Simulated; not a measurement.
# Tc of SnAs (Fm-3m) from its phonons, part 3 of 3

Each step names its level of theory.

So far, coupling constant λ: step 2 (coupling and resistivity: PseudoDojo files, PBEsol PseudoDojo norm-conserving) 0.476; step 3 (electron–phonon run: finite displacements, PBEsol) 0.477. Also log mean phonon energy ħω_log (meV): step 2 14.0; step 3 14.0.

**4. Electron–phonon run: r2SCAN at its own relaxed cell**

The functional sets the lattice constant, the bands and the force constants.

This step: DFT r2SCAN, scalar-relativistic, plane waves, PAW.

input.yaml reads:

```yaml
crystal:
  lattice:
    - [0.0, 2.8752523955, 2.8752523955]
    - [2.8752523955, 0.0, 2.8752523955]
    - [2.8752523955, 2.8752523955, 0.0]
  atoms:
    - { symbol: Sn, position: [0.0, 0.0, 0.0] }
    - { symbol: As, position: [0.5, 0.5, 0.5] }
kpoints:
  mp_grid: { grid: [6, 6, 6] }
hamiltonian:
  xc: r2scan
scf:
  occupations: { method: methfessel_paxton, width: 0.2 }
output:
  eigenvalues: true
phonons:
  method: dfpt
  qmesh: [2, 2, 2]
  temperatures: { t_max: 1000, t_step: 50 }
  qpath:
    path:
      - [[0.0, 0.0, 0.0], [0.5, 0.0, 0.5], [0.625, 0.25, 0.625]]
      - [[0.375, 0.375, 0.75], [0.0, 0.0, 0.0], [0.5, 0.5, 0.5], [0.5, 0.25, 0.75], [0.5, 0.0, 0.5]]
    npoints: 10
  electrical_resistivity:
    mesh: [12, 12, 12]
    temperatures: [20.0, 50.0, 80.0, 100.0, 150.0, 200.0, 273.0, 300.0, 400.0, 500.0, 600.0, 800.0]
  superconductivity: { mesh: [12, 12, 12], eliashberg_equations: false }
```

Started as:

```console
dft run input.yaml --threads 4 --pin off --max-ram 10240MiB --backend cpu --events-out ev --progress --plain --runs-dir out
```

Numbers of over 12 decimals in the logs are rounded to 6 here.

Log:

```text
[...]
Crystal: 2 atoms, lattice volume = 47.540 Å³
Basis set: ecut = 500 eV, 1243 PW (Γ), exchange–correlation on 150×150×150 points (125 copies of the dense FFT grid, shifted against one another)
Bands: 19, of which v1, the nominal top of the filled ones, is band 15 counted from 1 (14 counted from 0)
Symmetry: 48 space group operations
k-points: 30 of 216 (irreducible under 8 space group operations, time reversal used)
[...]
SCF iter   1: F=—  HF=-10903.256302 eV  |F-HF|=—  |Δ(HF+E_count)|=         —  Δρ=4.76e-3  dr2=6.20e-3  dr2_τ=1.65e-3  ethr=1.77e-3  ⟨swp⟩=5.2  Hψ=2630  notcnv=0
[...]
SCF iter   8: F=-10903.273881 eV  HF=-10903.273881 eV  |F-HF|=5.46e-12  |Δ(HF+E_count)|=  6.73e-11  S|Δr|=    0.00e0  Δρ=1.18e-7  dr2=6.72e-12  dr2_τ=5.40e-14  ethr=1.00e-12  ⟨swp⟩=5.8  Hψ=2691  notcnv=0
SCF 1 converged in 8 iterations: F = -10903.273881 eV  dr2 = 6.72e-12
[...]
DFPT response loops at Γ: preconditioner auto → Kerker (q_TF=auto, 2.513 Å⁻¹) (partly filled bands, converged f_vac=0.001); β = 1.00, the filter's whole step (`scf.mixing.beta` (0.50) is not read by the response loops under this deck's `scf.mixing.preconditioner`; to damp them name `kerker` or `kerker_dos`, under which they read `scf.mixing.beta`, and type it under 1.00, their step now; both keys bind the ground state too); Broyden in place of MSR1
[...]
k-points: 16 of 216
SCF iter   1: F=—  HF=-10903.256317 eV  |F-HF|=—  |Δ(HF+E_count)|=         —  Δρ=4.77e-3  dr2=6.21e-3  dr2_τ=1.65e-3  ethr=1.77e-3  ⟨swp⟩=5.2  Hψ=1388  notcnv=0
[...]
SCF iter   8: F=-10903.273881 eV  HF=-10903.273881 eV  |F-HF|=1.82e-12  |Δ(HF+E_count)|=  8.73e-11  S|Δr|=    0.00e0  Δρ=1.19e-7  dr2=6.17e-12  dr2_τ=6.05e-14  ethr=1.00e-12  ⟨swp⟩=1.5  Hψ=864  notcnv=0
SCF 2 converged in 8 iterations: F = -10903.273881 eV  dr2 = 6.17e-12
[...]
SCF converged after 8 iterations
[...]
Free energy (F): -10903.273881 eV
[...]
Internal energy: -10903.276317 eV  (E = F + TS)
E sigma→0 (E₀):  -10903.274490 eV
Entropy (-TS):   0.002436 eV (1.218 meV/atom)
Fermi energy:    10.427861 eV
[...]
--- Band table (eV; the first three rows and the last of 30) ---
  k-point 0: bands = [... 11 lower, 8.2330, 9.5244, 9.5244, 9.5244, 16.5317, 16.5317, 16.5317, 17.2090]
  k-point 1: bands = [... 11 lower, 6.0584, 9.5771, 9.5771, 11.0573, 14.9336, 14.9336, 15.1917, 17.3756]
  k-point 2: bands = [... 11 lower, 3.4717, 9.7993, 9.7993, 11.8423, 13.0735, 13.0735, 13.8877, 18.8693]
  k-point 29: bands = [... 11 lower, 3.8139, 5.2566, 6.4456, 10.0592, 14.9355, 15.5931, 18.8139, 19.2761]
--- Phonons (Γ-DFPT): 2 representative perturbations + reference, on 30 of 216 k-points (Σ response iterations 18) ---
  k mesh reduced under 8 symmetry operations, with k and −k counted as one. Each operation leaves every solved perturbation unchanged. A smaller set is not considered because the functional reads the kinetic-energy density
  ASR residual: 9.042e-5 → 0.000e0 eV/Å²; symmetrization residual: 1.167e-7 eV/Å²
  ASR residual per site (eV/Å²): 9.04e-5 1.34e-5
  Γ frequencies (cm⁻¹): 0.00 0.00 0.00 83.96 83.96 83.96
--- Phonons (arbitrary-q DFPT): 3 irreducible q on the 2×2×2 mesh ---
[...]
interpolated dispersion: 62 rows × 6 modes
[...]
--- Electrical resistivity: potentials and phonons of a 2×2×2 supercell ---
[...]
at the Fermi level of each mesh (of a tensor a third of its trace):
[...]
12×12×12                     0.3259              8.4465    0.5551    0.6304          13.853
          6×6×6                     0.3584              7.5557    0.5892    0.6539          13.924
          3×3×3                     0.3904              5.3232    0.6987    0.8178          14.171
  resistivity on the deck's mesh, µΩ·cm:
[...]
20.00     1.4004e-2              no     1.4004e-2     1.4004e-2     1.4004e-2       2.6447e-2         1.5842e-2
     50.00     5.8250e-1              no     5.8250e-1     5.8250e-1     5.8250e-1       7.5907e-1         5.6198e-1
     80.00      1.8113e0              no      1.8113e0      1.8113e0      1.8113e0        1.9779e0          1.6504e0
    100.00      2.6698e0              no      2.6698e0      2.6698e0      2.6698e0        2.8030e0          2.4038e0
    150.00      4.6911e0              no      4.6911e0      4.6911e0      4.6911e0        4.7866e0          4.1890e0
    200.00      6.5922e0              no      6.5922e0      6.5922e0      6.5922e0        6.6884e0          5.8760e0
    273.00      9.2742e0              no      9.2742e0      9.2742e0      9.2742e0        9.3929e0          8.2602e0
    300.00      1.0252e1              no      1.0252e1      1.0252e1      1.0252e1        1.0381e1          9.1297e0
    400.00      1.3838e1              no      1.3838e1      1.3838e1      1.3838e1        1.4015e1          1.2321e1
    500.00      1.7395e1              no      1.7395e1      1.7395e1      1.7395e1        1.7629e1          1.5489e1
    600.00      2.0939e1              no      2.0939e1      2.0939e1      2.0939e1        2.1238e1          1.8648e1
    800.00      2.8027e1              no      2.8027e1      2.8027e1      2.8027e1        2.8485e1          2.4972e1
[...]
vibrations of 8 cells: unjudged by the run; compare a larger repeat
[...]
--- Superconductivity: potentials and phonons of a 2×2×2 supercell ---
[...]
mesh         λ    ħω_log (meV)  μ* declared at (meV)
       12×12×12    0.5551          13.853               14.683
          6×6×6    0.5892          13.924               14.707
          3×3×3    0.6987          14.171               15.024
  λ by the species' shares of the modes' patterns: Sn 0.2130, As 0.3422
[...]
0.08      3.612         3.704             -             -             -             -              -
      0.10      2.867         2.934             -             -             -             -              -
      0.12      2.205         2.253             -             -             -             -              -
      0.13      1.908         1.947             -             -             -             -              -
      0.14      1.632         1.665             -             -             -             -              -
      0.16      1.152         1.173             -             -             -             -              -
      0.20      0.472         0.479             -             -             -             -              -
[...]
vibrations of 8 cells: unjudged by the run; compare a larger repeat
[...]
```

Wall time 1.7 min (4 threads of Arm Neoverse V2, shared host); peak memory 2.6 GiB; 6.6 min of CPU time.

Numbers from this step:

```
volume per atom                                   : 23.77 Å³
zero point energy                                 : 0.03698 eV/cell
highest frequency, solved or plainly interpolated : 158 cm⁻¹
Debye temperature (second moment)                 : 189 K
resistivity at 300 K                              : 10.25 μΩ cm
coupling constant λ                               : 0.5551
density of states at the Fermi level              : 0.3259 states/eV a spin and cell
log mean phonon energy ħω_log                     : 13.85 meV
transport coupling constant λ_tr                  : 0.6304, 0.6304, 0.6304 (xx, yy, zz)
Drude plasma energy                               : 8.447, 8.447, 8.447 eV (xx, yy, zz)
resistivity times mean free path                  : 9.962, 9.962, 9.962 × 10⁻¹⁶ Ω m² (xx, yy, zz)
second-moment phonon energy ħω₂                   : 14.68 meV
coupling λ by branch                              : 0.0305, 0.0505, 0.0876, 0.15, 0.116, 0.121 (branches by rank of frequency)
```

Transition temperatures:

```
  μ*  McMillan Tc (K)  Allen–Dynes Tc (K)
0.08             3.61                 3.7
 0.1             2.87                2.93
0.12             2.21                2.25
0.13             1.91                1.95
0.14             1.63                1.66
0.16             1.15                1.17
 0.2            0.472               0.479
```

The Eliashberg function α²F has structure finer than the step of the table below, so its rows give means over 1 meV, whole bins alone (the curve runs from 0.076 to 19.3 meV). Peaks (meV: height): α²F 16.6: 0.869, 18.0: 1.59; α²F tr 16.6: 1.02, 18.0: 1.89.

Eliashberg function α²F against phonon energy; means over each step:

```
phonon energy (meV)      α²F   α²F tr
                  1   1.4e-5        0
                  2   2.6e-4   1.1e-4
                  3  0.00169   8.0e-4
                  4  0.00341  0.00196
                  5  0.00632  0.00452
                  6   0.0104  0.00870
                  7   0.0317   0.0283
                  8   0.0525   0.0440
                  9   0.0912   0.0797
                 10    0.125    0.122
                 11    0.213    0.234
                 12    0.227    0.254
                 13    0.236    0.268
                 14    0.354    0.426
                 15    0.442    0.550
                 16    0.602    0.728
                 17    0.677    0.791
                 18    0.849    0.996
```

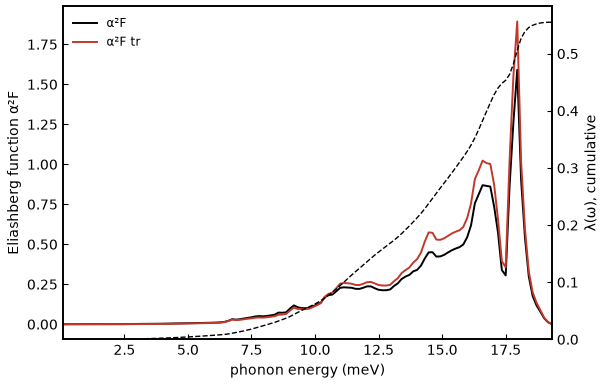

Eliashberg function α²F against phonon energy. The dashed line is the running λ.

The Eliashberg function α²F has structure finer than the step of the table below, so its rows give means over 1 meV, whole bins alone (the curve runs from 0.076 to 19.3 meV). Peaks (meV: height): α²F 16.6: 0.869, 18.0: 1.59; Sn 11.1: 0.138, 16.6: 0.170, 18.0: 0.229; As 16.9: 0.703, 18.0: 1.36.

Table of Eliashberg function α²F by phonon energy; means over each step:

```
phonon energy (meV)      α²F       Sn       As
                  1   1.4e-5   3.0e-6        0
                  2   2.6e-4   1.7e-4   1.1e-4
                  3  0.00169  0.00103   6.4e-4
                  4  0.00341  0.00213  0.00128
                  5  0.00632  0.00388  0.00243
                  6   0.0104  0.00662  0.00380
                  7   0.0317   0.0230  0.00866
                  8   0.0525   0.0392   0.0133
                  9   0.0912   0.0711   0.0200
                 10    0.125   0.0896   0.0358
                 11    0.213    0.129   0.0840
                 12    0.227    0.128   0.0990
                 13    0.236    0.114    0.122
                 14    0.354    0.144    0.210
                 15    0.442    0.150    0.292
                 16    0.602    0.153    0.448
                 17    0.677    0.139    0.538
                 18    0.849    0.146    0.703
```

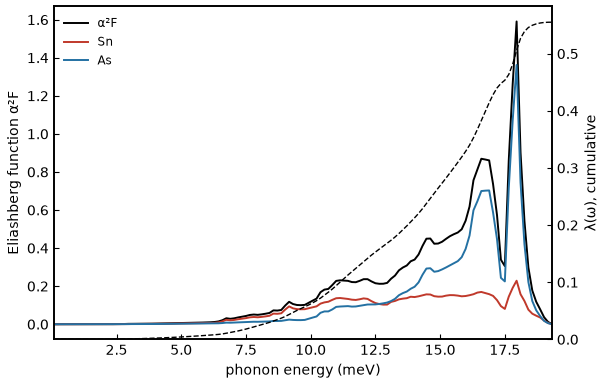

Eliashberg function α²F against phonon energy. The dashed line is the running λ.

**5. What came out**

```yaml
meshes: q 2×2×2, k 6×6×6, scattering 12×12×12
coupling_constant_lambda: 0.555
log_mean_phonon_energy_omega_log: 13.8 meV
allen_dynes_tc_at_mu_star_0p1: 2.93 K
allen_dynes_tc_at_mu_star_0p13: 1.95 K
```

In words: In the last run (r2SCAN, q 2×2×2, k 6×6×6, scattering 12×12×12), with λ = 0.56 and ħω_log = 13.8 meV, Tc at μ* = 0.13 is 1.9 K by McMillan's formula and 1.9 K by Allen and Dynes's. Allen and Dynes's formula meets the measured 3.6 K at μ* near 0.08. Raising μ* from 0.10 to 0.16 lowers the Allen–Dynes value from 2.9 to 1.2 K. By the run's own test λ is not converged in the fine mesh: it moves by 6 % between the two finest, and by up to 16 % in the other runs. The run's transport test calls it not converged in the mesh; ρ(300 K) moves by 29 % in the component that moves most. λ of these runs moves by 6 to 16 % between their two finest meshes, and Tc by more, so small gaps between the runs or to the measured value rank nothing. These meshes are coarse. Over the runs, λ takes the values 0.476, 0.477 and 0.555, in the order shown. μ* is a typed number, phonons are harmonic, and spin fluctuations are left out; at μ* = 0.13 McMillan's formula turns 1 % in λ into about 4.2 % in Tc.

Calculation against experiment:

```
                                                   quantity  measured  Allen–Dynes, PBEsol, q 2×2×2, fine 12×12×12, PseudoDojo files  Allen–Dynes, PBEsol, q 2×2×2, fine 12×12×12, displacements  Allen–Dynes, r2SCAN, q 2×2×2, fine 12×12×12
superconducting transition temperature (μ* = 0.13) (kelvin)       3.6                                                 0.93 (-74.1 %)                                              0.95 (-73.6 %)                               1.95 (-45.8 %)
```

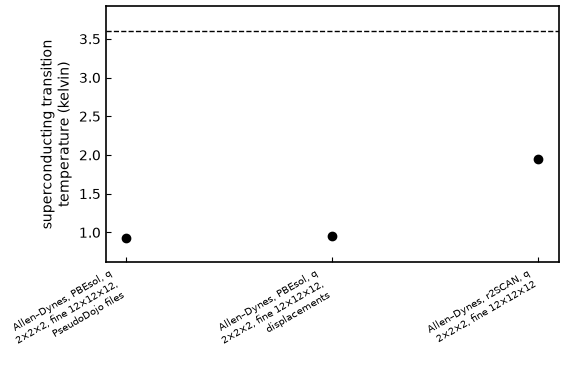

The superconducting transition temperature by level; the dashed line is the measured value.

Measured values from arxiv:1910.07426 (2019).

Verdict: For the superconducting transition temperature, of the levels listed nearest comes Allen–Dynes, r2SCAN, q 2×2×2, fine 12×12×12 (-45.8 %, a clear miss) and farthest Allen–Dynes, PBEsol, q 2×2×2, fine 12×12×12, PseudoDojo files (-74.1 %, a clear miss). Limits of convergence are named above.

[Logs are printed without paths, hosts, clocks, repeated set-up lines and the standing remarks that a program may print on its own settings, such as how far it seeks lower states.]

[Hosts, paths, dates, database ids (printed as entryN), source tags and the programs' standing remarks are cut or masked in the printed files.]
